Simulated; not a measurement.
## The substitutional impurity Zn_Si in Si3N4 (P6_3/m) at charge 0

Aim: the structure, spin and electronic states of Zn_Si in Si3N4 (P6_3/m) with charge 0. The model is a cell of 126 host atoms with 1 Si taken out and 1 Zn put in.

Method: plane-wave PAW DFT, PBEsol; relaxation and single points of a defect supercell.

## (1) The starting structure

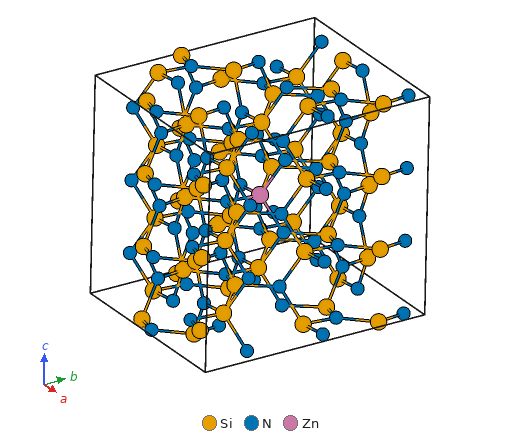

Start, viewed slightly off an axis; silicon orange, nitrogen blue, zinc pink. Some periodic images of atoms are drawn too.

The cell holds 126 atoms: 53 Si, 72 N and 1 Zn. Cell: a = 13.206 Å, b = 13.206 Å, c = 8.731 Å, α = 90.0°, β = 90.0°, γ = 120.0°. It derives from Si3N4 (space group P6_3/m). Nearest the centre at fractional (0.353, 0.473, 0.583): Zn44 at 0.00 Å, N62 at 1.73 Å, N113 at 1.74 Å, N71 at 1.74 Å, N67 at 1.74 Å, Si86 at 2.91 Å, Si2 at 2.91 Å, Si56 at 3.00 Å.

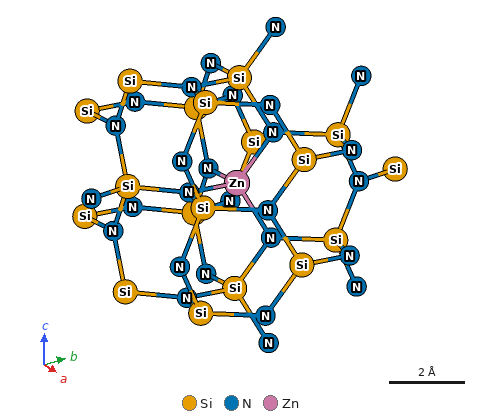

The atoms within 5 Å of the centre.

The host's dielectric constants go in as inputs: (4.29, 4.29, 4.37) for the electrons alone, (8.29, 8.29, 8.25) with the ions, from a response run on this crystal (DFPT, PBEsol) at that run's own cell.

The cell's shortest repeat is 8.7 Å.

The run is spin-polarised, with the moment locked to 2 μB.

## (2) Geometry, PBEsol

Random displacements of about 0.05 Å break the site symmetry at the start, so that the relaxation can reach a distorted minimum if there is one. Forces are taken at one point at (¼, ¼, ¼). The moment is locked at 2 μB to get this spin state; other moments, where tried, are runs of their own.

q0_M2.relax/input.yaml

```yaml
crystal:
  lattice:
    - [11.43668588, 6.60297367, 0.0]
    - [-11.43668588, 6.60297367, 0.0]
    - [0.0, 0.0, 2.91025578]
  atoms:
    - { symbol: Si, position: [0.01950046, 0.80655545, 0.75] }
    - { symbol: Si, position: [0.3528338, 0.47322211, 0.75] }
    - { symbol: Si, position: [0.68616713, 0.13988878, 0.75] }
    - { symbol: Si, position: [0.21294502, 0.01950046, 0.25] }
    - { symbol: Si, position: [0.54627835, 0.68616713, 0.25] }
    - { symbol: Si, position: [0.87961168, 0.3528338, 0.25] }
    - { symbol: Si, position: [0.13988878, 0.45372165, 0.25] }
    - { symbol: Si, position: [0.47322211, 0.12038832, 0.25] }
    - { symbol: Si, position: [0.80655545, 0.78705498, 0.25] }
    - { symbol: Si, position: [0.19344455, 0.21294502, 0.75] }
    - { symbol: Si, position: [0.52677789, 0.87961168, 0.75] }
    - { symbol: Si, position: [0.86011122, 0.54627835, 0.75] }
    - { symbol: Si, position: [0.12038832, 0.6471662, 0.75] }
    - { symbol: Si, position: [0.45372165, 0.31383287, 0.75] }
    - { symbol: Si, position: [0.78705498, 0.98049954, 0.75] }
    - { symbol: Si, position: [0.31383287, 0.86011122, 0.25] }
    - { symbol: Si, position: [0.6471662, 0.52677789, 0.25] }
    - { symbol: Si, position: [0.98049954, 0.19344455, 0.25] }
    - { symbol: "N", position: [0.0, 0.66666667, 0.75] }
    - { symbol: "N", position: [0.33333333, 0.33333333, 0.75] }
    - { symbol: "N", position: [0.66666667, 0.0, 0.75] }
    - { symbol: "N", position: [0.0, 0.33333333, 0.25] }
    - { symbol: "N", position: [0.33333333, 0.0, 0.25] }
    - { symbol: "N", position: [0.66666667, 0.66666667, 0.25] }
    - { symbol: "N", position: [0.21345843, 0.45653274, 0.75] }
    - { symbol: "N", position: [0.54679176, 0.12319941, 0.75] }
    - { symbol: "N", position: [0.8801251, 0.78986608, 0.75] }
    - { symbol: "N", position: [0.09025902, 0.8801251, 0.25] }
    - { symbol: "N", position: [0.42359235, 0.54679176, 0.25] }
    - { symbol: "N", position: [0.75692569, 0.21345843, 0.25] }
    - { symbol: "N", position: [0.12319941, 0.57640765, 0.25] }
    - { symbol: "N", position: [0.45653274, 0.24307431, 0.25] }
    - { symbol: "N", position: [0.78986608, 0.90974098, 0.25] }
    - { symbol: "N", position: [0.21013392, 0.09025902, 0.75] }
    - { symbol: "N", position: [0.54346726, 0.75692569, 0.75] }
    - { symbol: "N", position: [0.87680059, 0.42359235, 0.75] }
    - { symbol: "N", position: [0.1198749, 0.21013392, 0.25] }
    - { symbol: "N", position: [0.45320824, 0.87680059, 0.25] }
    - { symbol: "N", position: [0.78654157, 0.54346726, 0.25] }
    - { symbol: "N", position: [0.24307431, 0.78654157, 0.75] }
    - { symbol: "N", position: [0.57640765, 0.45320824, 0.75] }
    - { symbol: "N", position: [0.90974098, 0.1198749, 0.75] }
  supercell: [1, 1, 3]
  defects: [{ substitution: { at: 43, symbol: Zn } }]
basis:
  ecutwfc: 420
  xc_grid: 2
hamiltonian:
  xc: pbesol
  pseudopotentials: { kind: paw, paw: { folder: soft_1 }, xc_functional: pbe }
kpoints:
  mp_grid: { grid: [1, 1, 1], shift: [0.25, 0.25, 0.25] }
magnetization:
  spin_polarized: true
  initial_magnetization: 2
  spin_locking: { lock_magnetization: hard }
scf:
  occupations: { method: fixed }
  max_iter: 100
output:
  forces: true
  charged_corrections: { epsilon: [4.29, 4.29, 4.37], static_epsilon: [8.29, 8.29, 8.25] }
relax:
  f_tol: 0.02
  max_steps: 80
  random_displacement: { amplitude: 0.05, seed: 6182 }
checkpoint:
  write: "../q0_M2.relax.run"
  compress: false
  write_wavefunctions: true
  write_every: 100000
```

The run is started by

```console
$ dft run input.yaml --threads 4 --pin off --max-ram 15073MiB --backend cpu --events-out ev --progress --plain --runs-dir out
```

Numbers of over 12 decimals in the logs are rounded to 6 here.

Log:

```text
[... repeated set-up lines and file paths are left out, and long positions are rounded to six places ...]
Engine: dft, aarch64-unknown-linux-gnu
Pseudopotentials: kind: paw
Pseudopotential: Si, paw, valence charge 4, recommended cutoff 420 eV (normal), soft_1/Si.paw
Pseudopotential: N, paw, valence charge 5, recommended cutoff 420 eV (normal), soft_1/N.paw
Pseudopotential: Zn, paw, valence charge 12, recommended cutoff 420 eV (normal), soft_1/Zn.paw
Functional definition: PBEsol
  exchange = pbesol_x
  correlation = pbesol_c
Crystal: 126 atoms, lattice volume = 1318.628 Å³
Basis set: ecut = 420 eV, 25805 PW (Γ), exchange–correlation on 180×180×120 points (8 copies of the dense FFT grid, shifted against one another)
Bands: 419, of which v1, the nominal top of the filled ones, is band 292 counted from 1 (291 counted from 0)
Symmetry: 1 space group operations
k-points: 1
Non-local potential: Si, projectors of the file, l = 0: 2, l = 1: 2, l = 2: 1
Non-local potential: N, projectors of the file, l = 0: 2, l = 1: 2, l = 2: 1
Non-local potential: Zn, projectors of the file, l = 0: 2, l = 1: 2, l = 2: 3, l = 3: 1
PAW form: soft (Blöchl's): semilocal exchange-correlation on the pseudo side does not see the compensation charge
PAW frozen core: Si, regenerated for the run's functional, and the local potential with it (the file was generated under x = pbe(κ = 0.804, μ = 0.219515), c = pbe(β = 0.066725))
PAW frozen core: N, regenerated for the run's functional, and the local potential with it (the file was generated under x = pbe(κ = 0.804, μ = 0.219515), c = pbe(β = 0.066725))
PAW frozen core: Zn, regenerated for the run's functional, and the local potential with it (the file was generated under x = pbe(κ = 0.804, μ = 0.219515), c = pbe(β = 0.066725))
PAW one-centre angular grid: Si, 110 points (default); XC on 64 Gauss nodes
PAW one-centre angular grid: N, 110 points (default); XC on 64 Gauss nodes
PAW one-centre angular grid: Zn, 590 points (default); XC on 64 Gauss nodes
Initial density: superposition of atomic densities (chi_scale 0.1, normalization cell, long waves kept (reshape's long-wave potential 0.30 eV rms))
Starting moments: Σ|m| = 2 μB on 126 of 126 sites
Initial wavefunctions: pseudopotential atomic-orbital guess
Functional: x = pbesol(κ = 0.804, μ = 0.123457), c = pbesol(β = 0.046)
SCF iter   1: F=—  HF=-63707.782961 eV  |F-HF|=—  |Δ(HF+E_count)|=         —  Δρ=7.42e-2 (↑7.42e-2 ↓7.33e-2)  dr2=3.15e2  dr2_m=1.87e-1  M=2.000 μB ∫|m|=2.029 μB  β_m=0.30  ethr=3.10e-3  ⟨swp⟩=7.0  Hψ=3324  notcnv=0  defer=244
preconditioner: auto → Resta (q_TF=auto, 2.382 Å⁻¹)  ε∞=3.6  [insulator: Δε(μ)=0.063 eV  Ē_g=15.330 eV  n_scr=282 (ndim 8)  ℏωp=24.7 eV  f_vac=0.011  ε∞_Penn≈3.6]
spin=Collinear: Resta preconditioning applied to the charge; magnetization (m = ρ↑ − ρ↓) channel mixes plain (no charge-response kernel on spin).
SCF iter   2: F=—  HF=-63633.942624 eV  |F-HF|=—  |Δ(HF+E_count)|=    7.38e1  Δρ=3.91e-2 (↑3.80e-2 ↓3.91e-2)  dr2=7.85e1  dr2_m=5.03e-1  M=2.000 μB ∫|m|=2.108 μB  β_m=0.43  ethr=3.10e-3  ⟨swp⟩=3.5  Hψ=1448  notcnv=0  defer=249
SCF iter   3: F=—  HF=-63613.793651 eV  |F-HF|=—  |Δ(HF+E_count)|=    2.01e1  Δρ=2.19e-2 (↑1.59e-2 ↓2.19e-2)  dr2=1.94e1  dr2_m=3.96e-1  M=2.000 μB ∫|m|=2.413 μB  β_m=0.43  ethr=3.10e-3  ⟨swp⟩=4.0  Hψ=1197  notcnv=0  defer=248
SCF iter   4: F=—  HF=-63611.720691 eV  |F-HF|=—  |Δ(HF+E_count)|=    2.07e0  Δρ=1.33e-2 (↑9.88e-3 ↓1.33e-2)  dr2=4.20e0  dr2_m=2.22e-1  M=2.000 μB ∫|m|=2.140 μB  β_m=0.58  ethr=3.10e-3  ⟨swp⟩=3.0  Hψ=871  notcnv=0  defer=248
SCF iter   5: F=—  HF=-63612.222175 eV  |F-HF|=—  |Δ(HF+E_count)|=   5.01e-1  Δρ=1.47e-2 (↑5.03e-3 ↓1.47e-2)  dr2=7.09e0  dr2_m=4.01e-1  M=2.000 μB ∫|m|=2.183 μB  β_m=0.45  ethr=7.19e-4  ⟨swp⟩=4.5  Hψ=1086  notcnv=0  defer=249
SCF iter   6: F=—  HF=-63611.338230 eV  |F-HF|=—  |Δ(HF+E_count)|=   8.84e-1  Δρ=7.86e-3 (↑1.70e-3 ↓7.86e-3)  dr2=1.37e0  dr2_m=1.52e-1  M=2.000 μB ∫|m|=2.145 μB  β_m=0.40  ethr=7.19e-4  ⟨swp⟩=2.5  Hψ=1302  notcnv=0  defer=250
SCF iter   7: F=—  HF=-63611.287076 eV  |F-HF|=—  |Δ(HF+E_count)|=   5.12e-2  Δρ=6.18e-3 (↑1.00e-3 ↓6.18e-3)  dr2=8.90e-1  dr2_m=1.09e-1  M=2.000 μB ∫|m|=2.150 μB  β_m=0.39  ethr=2.34e-4  ⟨swp⟩=2.5  Hψ=734  notcnv=0  defer=250
SCF iter   8: F=—  HF=-63611.296601 eV  |F-HF|=—  |Δ(HF+E_count)|=   9.53e-3  Δρ=6.31e-3 (↑7.93e-4 ↓6.31e-3)  dr2=1.00e0  dr2_m=1.12e-1  M=2.000 μB ∫|m|=2.155 μB  β_m=0.33  ethr=1.52e-4  ⟨swp⟩=2.5  Hψ=620  notcnv=0  defer=250
SCF iter   9: F=—  HF=-63611.272110 eV  |F-HF|=—  |Δ(HF+E_count)|=   2.45e-2  Δρ=4.59e-3 (↑6.20e-4 ↓4.59e-3)  dr2=5.09e-1  dr2_m=6.09e-2  M=2.000 μB ∫|m|=2.134 μB  β_m=0.46  ethr=1.52e-4  ⟨swp⟩=2.0  Hψ=596  notcnv=0  defer=250
SCF iter  10: F=—  HF=-63611.272727 eV  |F-HF|=—  |Δ(HF+E_count)|=   6.17e-4  Δρ=4.52e-3 (↑4.79e-4 ↓4.52e-3)  dr2=4.08e-1  dr2_m=6.11e-2  M=2.000 μB ∫|m|=2.130 μB  β_m=0.40  ethr=8.71e-5  ⟨swp⟩=2.5  Hψ=600  notcnv=0  defer=250
SCF iter  11: F=—  HF=-63611.273793 eV  |F-HF|=—  |Δ(HF+E_count)|=   1.07e-3  Δρ=3.67e-3 (↑2.62e-4 ↓3.67e-3)  dr2=2.80e-1  dr2_m=4.09e-2  M=2.000 μB ∫|m|=2.125 μB  β_m=0.52  ethr=6.99e-5  ⟨swp⟩=2.5  Hψ=597  notcnv=0  defer=250
SCF iter  12: F=—  HF=-63611.274388 eV  |F-HF|=—  |Δ(HF+E_count)|=   5.95e-4  Δρ=1.42e-3 (↑2.20e-4 ↓1.42e-3)  dr2=3.48e-2  dr2_m=5.98e-3  M=2.000 μB ∫|m|=2.110 μB  β_m=0.45  ethr=4.79e-5  ⟨swp⟩=1.5  Hψ=595  notcnv=0  defer=250
SCF iter  13: F=—  HF=-63611.277272 eV  |F-HF|=—  |Δ(HF+E_count)|=   2.88e-3  Δρ=3.29e-3 (↑1.14e-4 ↓3.29e-3)  dr2=2.17e-1  dr2_m=3.28e-2  M=2.000 μB ∫|m|=2.116 μB  β_m=0.46  ethr=5.96e-6  ⟨swp⟩=2.5  Hψ=995  notcnv=0  defer=250  recentre
SCF iter  14: F=—  HF=-63611.274880 eV  |F-HF|=—  |Δ(HF+E_count)|=   2.39e-3  Δρ=1.06e-3 (↑8.03e-5 ↓1.06e-3)  dr2=1.69e-2  dr2_m=3.42e-3  M=2.000 μB ∫|m|=2.111 μB  β_m=0.35  ethr=5.96e-6  ⟨swp⟩=2.0  Hψ=730  notcnv=0  defer=250
SCF iter  15: F=—  HF=-63611.276717 eV  |F-HF|=—  |Δ(HF+E_count)|=   1.84e-3  Δρ=1.99e-3 (↑1.25e-4 ↓1.99e-3)  dr2=8.16e-2  dr2_m=1.14e-2  M=2.000 μB ∫|m|=2.117 μB  β_m=0.34  ethr=2.89e-6  ⟨swp⟩=2.5  Hψ=1068  notcnv=0  defer=250  recentre
SCF iter  16: F=—  HF=-63611.275175 eV  |F-HF|=—  |Δ(HF+E_count)|=   1.54e-3  Δρ=6.40e-4 (↑3.46e-5 ↓6.40e-4)  dr2=4.40e-3  dr2_m=1.32e-3  M=2.000 μB ∫|m|=2.112 μB  β_m=0.33  ethr=2.89e-6  ⟨swp⟩=2.0  Hψ=603  notcnv=0  defer=250
SCF iter  17: F=—  HF=-63611.275012 eV  |F-HF|=—  |Δ(HF+E_count)|=   1.63e-4  Δρ=6.19e-4 (↑3.42e-5 ↓6.19e-4)  dr2=7.81e-3  dr2_m=1.19e-3  M=2.000 μB ∫|m|=2.113 μB  β_m=0.43  ethr=7.53e-7  ⟨swp⟩=2.0  Hψ=1002  notcnv=0  defer=250
[...]
[... the SCF cycles and remarks between the steps are left out from here to the last step ...]
relax step   2: F+E_penalty+E_count = -63615.27069445 eV  Δ(F+E_penalty+E_count) = -3.996e0 eV  max|allowed force component| = 3.142e0 eV/Å  Δτ_max = 0.0854 Å  (11 SCF iters, dr2 threshold 1.00e-4 eV, accepted)
relax step   3: F+E_penalty+E_count = -63617.31198290 eV  Δ(F+E_penalty+E_count) = -2.041e0 eV  max|allowed force component| = 1.086e0 eV/Å  Δτ_max = 0.2000 Å  (10 SCF iters, dr2 threshold 1.00e-4 eV, accepted)
relax step   4: F+E_penalty+E_count = -63617.44069546 eV  Δ(F+E_penalty+E_count) = -1.287e-1 eV  max|allowed force component| = 6.250e-1 eV/Å  Δτ_max = 0.2000 Å  (10 SCF iters, dr2 threshold 1.00e-4 eV, accepted)
relax step   5: F+E_penalty+E_count = -63617.47890178 eV  Δ(F+E_penalty+E_count) = -3.821e-2 eV  max|allowed force component| = 9.851e-2 eV/Å  Δτ_max = 0.0537 Å  (8 SCF iters, dr2 threshold 4.67e-5 eV, accepted)
relax step   6: F+E_penalty+E_count = -63617.48384858 eV  Δ(F+E_penalty+E_count) = -4.947e-3 eV  max|allowed force component| = 4.206e-2 eV/Å  Δτ_max = 0.0151 Å  (9 SCF iters, dr2 threshold 6.06e-7 eV, accepted)
SCF iter   1: F=—  HF=-63617.485175 eV  |F-HF|=—  |Δ(HF+E_count)|=         —  Δρ=2.17e-4 (↑1.71e-4 ↓2.17e-4)  dr2=1.86e-3  dr2_m=6.70e-5  M=2.000 μB ∫|m|=2.150 μB  β_m=0.30  ethr=2.25e-6  ⟨swp⟩=5.0  Hψ=1607  notcnv=0  defer=250
SCF iter   2: F=—  HF=-63617.484931 eV  |F-HF|=—  |Δ(HF+E_count)|=   2.45e-4  Δρ=1.45e-4 (↑1.24e-4 ↓1.45e-4)  dr2=6.56e-4  dr2_m=2.64e-5  M=2.000 μB ∫|m|=2.150 μB  β_m=0.36  ethr=3.19e-7  ⟨swp⟩=2.0  Hψ=856  notcnv=0  defer=250
SCF iter   3: F=—  HF=-63617.484843 eV  |F-HF|=—  |Δ(HF+E_count)|=   8.75e-5  Δρ=8.64e-5 (↑8.16e-5 ↓8.64e-5)  dr2=3.06e-4  dr2_m=6.89e-6  M=2.000 μB ∫|m|=2.150 μB  β_m=0.48  ethr=1.12e-7  ⟨swp⟩=2.0  Hψ=1040  notcnv=0  defer=244
SCF iter   4: F=—  HF=-63617.484790 eV  |F-HF|=—  |Δ(HF+E_count)|=   5.31e-5  Δρ=4.65e-5 (↑1.87e-5 ↓4.65e-5)  dr2=6.03e-5  dr2_m=5.13e-6  M=2.000 μB ∫|m|=2.150 μB  β_m=0.43  ethr=5.24e-8  ⟨swp⟩=2.0  Hψ=974  notcnv=0  defer=244
SCF iter   5: F=—  HF=-63617.484289 eV  |F-HF|=—  |Δ(HF+E_count)|=   5.01e-4  Δρ=1.28e-5 (↑9.44e-6 ↓1.28e-5)  dr2=4.40e-6  dr2_m=4.51e-7  M=2.000 μB ∫|m|=2.150 μB  β_m=0.55  ethr=1.03e-8  ⟨swp⟩=2.0  Hψ=1040  notcnv=0  defer=244
SCF iter   6: F=—  HF=-63617.484289 eV  |F-HF|=—  |Δ(HF+E_count)|=   5.42e-8  Δρ=6.90e-6 (↑3.87e-6 ↓6.90e-6)  dr2=1.16e-6  dr2_m=9.77e-8  M=2.000 μB ∫|m|=2.150 μB  β_m=0.54  ethr=7.54e-10  ⟨swp⟩=2.0  Hψ=1053  notcnv=0  defer=244
SCF iter   7: F=—  HF=-63617.484289 eV  |F-HF|=—  |Δ(HF+E_count)|=   5.96e-8  Δρ=2.03e-6 (↑1.49e-6 ↓2.03e-6)  dr2=1.37e-7  dr2_m=5.55e-9  M=2.000 μB ∫|m|=2.150 μB  β_m=0.52  ethr=1.98e-10  ⟨swp⟩=2.0  Hψ=997  notcnv=0  defer=244
iter 8 did not close the SCF: its close was put off for a magnetic moment that had not settled (scf_convergence_deferred on its scf_iter line)
SCF iter   8: F=-63617.484289 eV  HF=-63617.484289 eV  |F-HF|=1.50e-9  |Δ(HF+E_count)|=   5.78e-9  Δρ=9.90e-7 (↑7.29e-7 ↓9.90e-7)  dr2=3.30e-8  dr2_m=1.35e-9  M=2.000 μB ∫|m|=2.150 μB  β_m=0.63  ethr=1.71e-11  ⟨swp⟩=4.0  Hψ=2134  notcnv=0
SCF iter   9: F=-63617.484289 eV  HF=-63617.484289 eV  |F-HF|=9.23e-9  |Δ(HF+E_count)|=   1.24e-8  Δρ=6.86e-7 (↑3.59e-7 ↓6.86e-7)  dr2=1.73e-8  dr2_m=6.98e-10  M=2.000 μB ∫|m|=2.150 μB  ethr=5.66e-12  ⟨swp⟩=1.5  Hψ=1901  notcnv=0
SCF 7 converged in 9 iterations: F = -63617.484289 eV  dr2 = 1.73e-8
relax step   7: F+E_penalty+E_count = -63617.48428870 eV  Δ(F+E_penalty+E_count) = -4.401e-4 eV  max|allowed force component| = 1.796e-2 eV/Å  Δτ_max = 0.0056 Å  (9 SCF iters, accepted)
NSCF: frozen V_eff on 1 k-points
the band table was solved once a step of the walk had ended and its energy, with any forces and stress, was formed, with the checks that follow a solve (4372 applications of the Hamiltonian). They found nothing against the state; [...]
SCF converged after 9 iterations
Stability checked in part: among states of this total moment the steps that led to this state did not find it unstable. No probe was made; neither looks for a lower state of another moment (fixed_total_moment; see scf.lower_state_search)
Magnetization: 2.0000 μB (293.0000 up, 291.0000 down)
Absolute magnetization: 2.1537 μB (∫|ρ↑−ρ↓|, with the PAW one-centre terms)
Spin contamination: 0.0037 ħ² per cell (⟨S²⟩ above its minimum at these occupations)
Per-site moments (μB) at R_I (Å): [(-2.7205404781405265e-5, 0.712788), (0.000123049, 0.689915), (4.754789803275021e-5, 0.711705), [... 123 left out ...]
Free energy (F): -63617.484289 eV
Harris-Foulkes:  -63617.484289 eV  (|F-HF|=9.23e-9)
Internal energy: -63617.484289 eV  (E = F + TS)
E sigma→0 (E₀):  -63617.484289 eV
Fermi energy:    7.917539 (↑ 7.882557, ↓ 7.917539) eV
--- Per-component energies (eV) ---
  E_band       = 510.813164
  E_kinetic    = 12058.508030
  E_local      = -20638.413272  (includes V_loc(G=0)·N_el)
  E_nonlocal   = 4476.816448
  E_hartree    = 7382.121719
  E_xc         = -7396.214982
  E_vxc        = -8135.391647  (∫ρ·V_xc dr)
  E_paw        = -37156.895846  (= ΣΔE_a)
  E_vpaw       = -2015.015822  (= ΣTr[D̂ρ^β])
  E_aug_tail   = 0.064297  (compensation charges beyond the density's cutoff)
  E_ewald      = -22347.963871
  E_core_change = 4.493188  (= ΣΔE_core)
  E_smearing   = -0.000000  (= −TS)
  E_closure    = 0.000000  (closes the sum)
  Σ components = -63617.484289   (vs F -63617.484289, Δ=0.00e0)
--- Forces (eV/Å), atoms counted from 1 ---
  atom   1  Si    -0.01139651     0.00186373    -0.00004768
  atom   2  Si     0.00138566     0.01440708     0.01002914
  [... 41 atoms left out ...]
  atom  44  Zn    -0.00770056     0.00836618    -0.00492975
  [... 7 atoms left out ...]
  atom  52  Si     0.00752967    -0.00867310    -0.00129907
  [... 3 atoms left out ...]
  atom  56  Si     0.00326860     0.01185293     0.00038993
  [... 5 atoms left out ...]
  atom  62  N     -0.00225484    -0.01796077    -0.00071341
  [... 4 atoms left out ...]
  atom  67  N      0.00579272    -0.00101337    -0.00098042
  [... 3 atoms left out ...]
  atom  71  N     -0.00871301    -0.00739735    -0.00898464
  [... 14 atoms left out ...]
  atom  86  Si     0.00607521     0.00724744    -0.00118067
  [... 2 atoms left out ...]
  atom  89  Si     0.01194241    -0.00443726    -0.00777065
  [... 23 atoms left out ...]
  atom 113  N     -0.00772337     0.00073630     0.00580196
  [... 13 atoms left out ...]
  max |Σ_I F_I| component: 2.14e-5 eV/Å
--- Band table (eV) ---
  k-point 0 ↑: bands = ["-9.8742", "-9.7316", "-9.6382", "-9.2392", [... 411 left out ...] "17.1945", "17.2131", "17.2299", "17.2543"]
  k-point 0 ↓: bands = ["-9.8600", "-9.7216", "-9.6121", "-9.2239", [... 411 left out ...] "17.2075", "17.2252", "17.2398", "17.2630"]
--- Relaxed structure (7 steps of the walk, 7 accepted, 0 SCFs on fresh bases) ---
  F+E_penalty+E_count = -63617.48428870 eV   max|allowed force component| = 1.796e-2 eV/Å
  atoms:
    - { symbol: Si, position: [0.019067, 0.805991, 0.248956] }
    - { symbol: Si, position: [0.352848, 0.475866, 0.250337] }
    [... 41 atoms left out ...]
    - { symbol: Zn, position: [0.355601, 0.475708, 0.583119] }
    [... 7 atoms left out ...]
    - { symbol: Si, position: [0.189479, 0.206020, 0.583308] }
    [... 3 atoms left out ...]
    - { symbol: Si, position: [0.457427, 0.312109, 0.583426] }
    [... 5 atoms left out ...]
    - { symbol: N, position: [0.331253, 0.319573, 0.583376] }
    [... 4 atoms left out ...]
    - { symbol: N, position: [0.198444, 0.449257, 0.583052] }
    [... 3 atoms left out ...]
    - { symbol: N, position: [0.431783, 0.553541, 0.400891] }
    [... 14 atoms left out ...]
    - { symbol: Si, position: [0.352891, 0.475788, 0.915966] }
    [... 2 atoms left out ...]
    - { symbol: Si, position: [0.548964, 0.688866, 0.752309] }
    [... 23 atoms left out ...]
    - { symbol: N, position: [0.432128, 0.553297, 0.765344] }
    [... 13 atoms left out ...]
```

Wall time 9.7 min (4 threads of Arm Neoverse V1, shared host); peak memory 5.7 GiB; 38 min of CPU time.

(Continued in part 2 of 2.)

[Logs are printed without paths, hosts, clocks, repeated set-up lines and the standing remarks that a program may print on its own settings, such as how far it seeks lower states.]

[Hosts, paths, dates, database ids (printed as entryN), source tags and the programs' standing remarks are cut or masked in the printed files.]

[A defect's name tells the site on which it was built; relaxed atoms can leave that site.]

[For some hosts the program warned that the k-mesh of the response run may be too coarse for force constants and the static dielectric constant; such warnings are not shown here.]
